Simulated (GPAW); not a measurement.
**WO3 (P4/nmm): changed settings of a GW run in GPAW**

What do changed inputs do to GW on WO3 (P4/nmm)?

Program: GPAW 26.7.0. Level of theory: LDA and many-body steps on it, plane waves. Results are calculated unless marked as measured.

The database entry behind the starting cell lists a temperature of 1200 K, so it need not match the best structure at ambient conditions.

## (1) Starting point

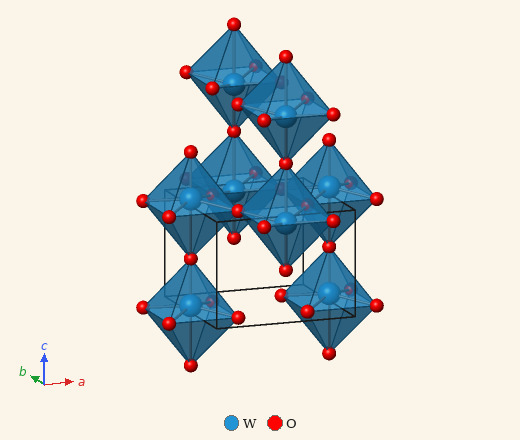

The starting structure, seen slightly off an axis (tungsten blue, oxygen red). 1×1×2 cells are drawn. Some periodic images of atoms are drawn too.

As a file:

```cif
data_structure
_symmetry_space_group_name_H-M 'P4/nmm:1'
_symmetry_Int_Tables_number 129
_cell_length_a 5.3031
_cell_length_b 5.3031
_cell_length_c 3.9348
_cell_angle_alpha 90.000
_cell_angle_beta 90.000
_cell_angle_gamma 90.000
_cell_volume 110.66
loop_
_atom_site_label
_atom_site_type_symbol
_atom_site_symmetry_multiplicity
_atom_site_Wyckoff_symbol
_atom_site_fract_x
_atom_site_fract_y
_atom_site_fract_z
_atom_site_occupancy
W1 W 2 c 0.50000 0.00000 0.93360 1
O1 O 4 d 0.25000 0.75000 0.00000 1
O2 O 2 c 0.50000 0.00000 0.49400 1
```

The cell and positions come from the Crystallography Open Database and are kept as given unless a step says otherwise. Spin-orbit coupling is left out unless a step names it.

## (2) Base

This step: GPAW 26.7.0; G0W0 on LDA, plane waves, PAW.

G0W0 replaces the xc potential by the self-energy, built once from these orbitals. Only a window of levels is corrected, while the sums run over the empty bands that the input names.

File run.py:

```python
import json
import numpy as np
from gpaw.mpi import world
from gpaw.response.g0w0 import G0W0

gw = G0W0('full.gpw',
    filename='gw',
    kpts=[0, 2],
    bands=(30, 34),
    ecut=39,
    nbands=61,
    integrate_gamma='WS',
    ppa=True)
gw.calculate()
res = {mode: {k: v for k, v in r.items() if k != 'sigma_eskwn'}
       for mode, r in gw.all_results.items()}

if world.rank == 0:
    with open('result.json', 'w') as f:
        json.dump(res, f, default=lambda x: x.tolist())
```

The run is started by

```bash
$ mpirun -n 4 gpaw python run.py
```

Numbers of over 12 decimals in the logs are rounded to 6 here.

What it wrote:

```text
Using integrator: PointIntegrator
FrequencyGridDescriptor(from 0.000+0.000j to 0.000+27.211j eV, 2 points)
Nonperiodic BCs:  [False False False]
Using integrator: PointIntegrator
FrequencyGridDescriptor(from 0.000+0.000j to 0.000+27.211j eV, 2 points)
Nonperiodic BCs:  [False False False]
  ___  _ _ _
 |   || | | |
 | | || | | |
 |__ ||_____|
 |___|

BZ k-points: Symmetries present (total): 8

  [... matrices ...]
16 k-points: 2 x 2 x 4 Monkhorst-Pack grid + [1/4,1/4,1/8]
9 k-points in the irreducible part of the Brillouin zone
       k-points in crystal coordinates                weights
   0:     0.00000000    0.00000000    0.00000000          1/16
   1:     0.00000000    0.00000000    0.25000000          2/16
   2:     0.00000000    0.00000000    0.50000000          1/16
   3:     0.50000000    0.00000000    0.00000000          2/16
   4:     0.50000000    0.00000000    0.25000000          4/16
   5:     0.50000000    0.00000000    0.50000000          2/16
   6:     0.50000000    0.50000000    0.00000000          1/16
   7:     0.50000000    0.50000000    0.25000000          2/16
   8:     0.50000000    0.50000000    0.50000000          1/16

Distributing spins, k-points and bands (1 x 2 x 4) over 4 processes
Number of blocks: 1

Quasi particle states:
k-points (IBZ indices): [0, 2]
Band range: (30, 34)
  [... matrices ...]
Computational parameters:
Plane wave cut-off: 39 eV
Number of bands: 61
Coulomb cutoff: None
Broadening: 0.1 eV

fxc modes: GW
Kernel: RPA
Using Godby-Needs plasmon-pole approximation:
  Fitting energy: i*E0, E0 = 1.000 Hartree
Summing all q:

Calculating screened Coulomb potential
No Coulomb truncation
FrequencyGridDescriptor(from 0.000+0.000j to 0.000+27.211j eV, 2 points)
Removing empty qpoint cache files...

Calculating chi0 body with:
    Ground state adapter containing:
    Number of spins: 1
    Number of kpoints: 16
    Number of irreducible kpoints: 9
    Number of completely occupied states: 32
    Number of partially occupied states: 32
    Occupied states memory: 10.546875 M / cpu

    Linear response parametrization:
    q_c: [0.0, 0.0, 0.0]
    Number of frequency points: 2
    Planewave cutoff: 39.0
    Number of bands: 61
    Number of planewaves: 65
    Broadening (eta): 1e-06
    comm.size: 4
    kncomm.size: 4
    blockcomm.size: 1

    Memory estimate of potentially large arrays:
        chi0_wGG: 0.128937 M / cpu
Integrating chi0 body.

Symmetries of q_c:
    Direct symmetries (Uq -> q): 8
    Indirect symmetries (TUq -> q): 8
In total 16 allowed symmetries.

  [... matrices ...]
9 groups of equivalent kpoints. 43.75% reduction.

Integral kind: response function
Integrating chi0 head and wings.

Symmetries of q_c:
    Direct symmetries (Uq -> q): 8
    Indirect symmetries (TUq -> q): 8
In total 16 allowed symmetries.

  [... matrices ...]
9 groups of equivalent kpoints. 43.75% reduction.

Integral kind: response function wings

Calculating chi0 body with:
    Ground state adapter containing:
    Number of spins: 1
    Number of kpoints: 16
    Number of irreducible kpoints: 9
    Number of completely occupied states: 32
    Number of partially occupied states: 32
    Occupied states memory: 10.546875 M / cpu

    Linear response parametrization:
[... the further q-points ...]

Results:
f:      Occupation numbers
eps:     KS-eigenvalues [eV]
vxc:     KS vxc [eV]
exx:     Exact exchange [eV]
sigma:   Self-energies [eV]
dsigma:  Self-energy derivatives
Z:       Renormalization factors
qp:      QP-energies [eV]

k-point 0 (0): (0.000, 0.000, 0.000)                GW
band       f     eps     vxc     exx   sigma  dsigma       Z      qp
                                                                   GW
  30   1.000   1.712 -21.137 -26.019   5.128  -0.326   0.754   1.897
  31   1.000   2.892 -21.675 -26.626   5.292  -0.325   0.755   3.149
  32   0.000   3.386 -20.522 -14.987  -3.034  -0.237   0.808   5.408
  33   0.000   4.409 -20.579 -15.528  -2.625  -0.244   0.804   6.360

k-point 1 (2): (0.000, 0.000, 0.500)                GW
band       f     eps     vxc     exx   sigma  dsigma       Z      qp
                                                                   GW
  30   1.000   2.531 -21.526 -26.208   5.069  -0.325   0.755   2.823
  31   1.000   2.904 -21.690 -26.643   5.293  -0.325   0.755   3.160
  32   0.000   3.400 -20.498 -14.952  -3.042  -0.237   0.808   5.424
  33   0.000   6.751 -23.043 -17.274  -2.993  -0.275   0.785   8.928
```

The job ended after 14 s (4 MPI ranks of Arm Neoverse V2, shared host; peak memory 1.5 GiB).

This step gave:

- G0W0 gap on the points computed: 2.248 eV
- least direct G0W0 gap on the computed points: 2.259 eV
- Z at the valence top: 0.7548
- Z at the conduction bottom: 0.8084
- starting gap on the mesh: 0.4828 eV
- k of the valence top: 0, 0, 0.5
- k of the conduction bottom: 0, 0, 0

The gap on the mesh goes from 0.48 eV to 2.25 eV, a correction of +1.76 eV.

## (3) Unknown kernel

This step: G0W0 with a vertex from the B3LYP kernel on LDA, plane waves, PAW.

Changes to run.py since step 2:

```diff
@@ -9,6 +9,7 @@
     bands=(30, 34),
-    ecut=39,
-    nbands=61,
+    ecut=52,
+    nbands=94,
     integrate_gamma='WS',
-    ppa=True)
+    ppa=True,
+    xc='B3LYP')
 gw.calculate()
```

The run is started by

```bash
$ mpirun -n 4 gpaw python run.py
```

What it wrote:

```text
Using integrator: PointIntegrator
FrequencyGridDescriptor(from 0.000+0.000j to 0.000+27.211j eV, 2 points)
Nonperiodic BCs:  [False False False]
Using integrator: PointIntegrator
FrequencyGridDescriptor(from 0.000+0.000j to 0.000+27.211j eV, 2 points)
Nonperiodic BCs:  [False False False]

--- the script ended with ---
AttributeError: 'XCFlags' object has no attribute 'xc'
```

Run time: 12 s. Hardware: 4 MPI ranks; peak memory 0.61 GiB.

The run stopped with an error after 12 s.

The program's words: AttributeError: 'XCFlags' object has no attribute 'xc'

The fault put into this input: unknown kernel.

## (4) The runs together

Times are wall times on 4 MPI ranks of Arm Neoverse V2, shared host, good to a factor of about two.

| run | mesh | bands | screening cutoff (eV) | DFT gap (eV) | gap on the mesh (eV) | direct (eV) | time |
| --- | --- | --- | --- | --- | --- | --- | --- |
| base | 2×2×4 | 61 | 39 | 0.483 | 2.248 | 2.259 | 14 s |

## (5) Outcome

| Quantity | Value |
| --- | --- |
| base | 2.248 eV |
| known limits | not at the basis limit; no spin-orbit coupling; coarse k mesh |

In words: Bands and cutoff are finite, so the gap is not at the basis limit. The miss can reach some tenths of an eV and take either sign; the mesh is an error of its own. These stock PAW sets were not made for GW; the filled d or f shell of W lies in the frozen core, which bears on start and correction. In the G0W0 run levels were corrected at 2 k points alone, so a gap called «on the mesh» is the least over those, and an edge elsewhere would be missed. The 2×2×4 mesh is coarse for this cell, which bears on the long-range parts of exchange and screening. Mesh or cutoff lie under what a gap needs, so these runs test behaviour and cost; their gaps are not to be quoted. The many-body steps are scalar-relativistic: spin-orbit coupling is not in them.

[Paths, hosts, dates, memory and timing lines, banners, echoed tables and standing remarks are left out of the program output.]

[Logs are printed without paths, hosts, clocks, repeated set-up lines and the standing remarks that a program may print on its own settings, such as how far it seeks lower states.]

[Runs of the session that timed out or met a known fault of the program may be left out.]

[Hosts, paths, dates, database ids (printed as entryN), source tags and the programs' standing remarks are cut or masked in the printed files.]
